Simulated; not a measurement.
# Bands of GeS₂ along high-symmetry lines

A single layer of GeS₂ with a hexagonal cell, 2.8 Å from its lowest to its highest nuclei, a = 3.446 Å in the plane. These bands were calculated with the PBE functional (a plane-wave cutoff of 420 eV and 9 × 9 × 1 k-points). Zero is the top of the valence band.

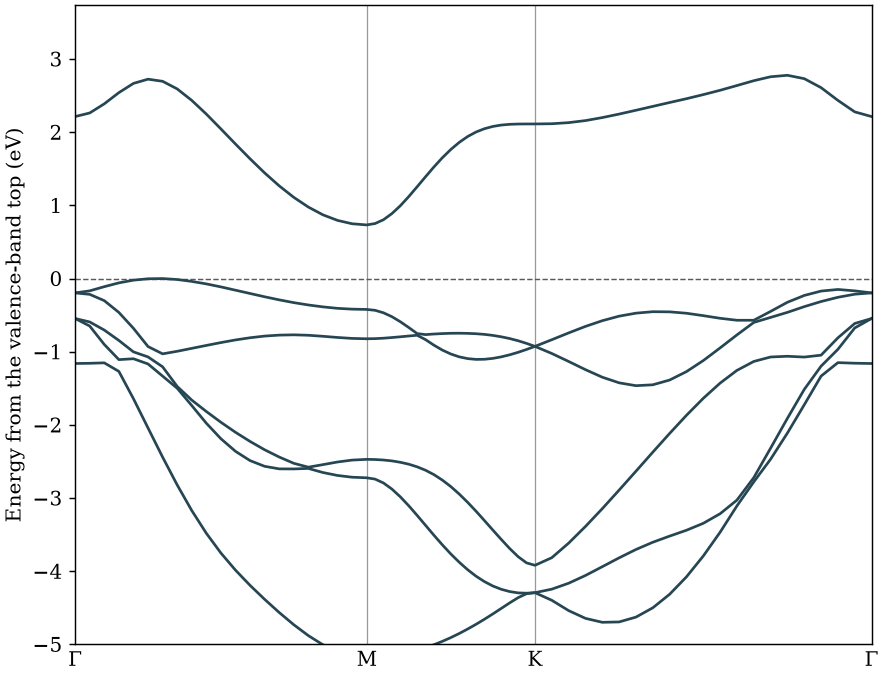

Along this path the valence-band top lies between Γ and M (about 30 % of the way from Γ) and the conduction-band bottom at M. That makes an indirect gap of 0.73 eV. Vertical transitions start at 1.16 eV, at M. PBE as a rule gives too small a gap, so the measured one is probably larger. Spin–orbit coupling isn't included.

The run (SCF and bands, PBE, GeS2, 3 atoms, k-mesh 9×9×1, cutoff 420 eV) took 1.5 s on 4 threads of Intel Xeon Platinum 8488C (Sapphire Rapids), shared host.
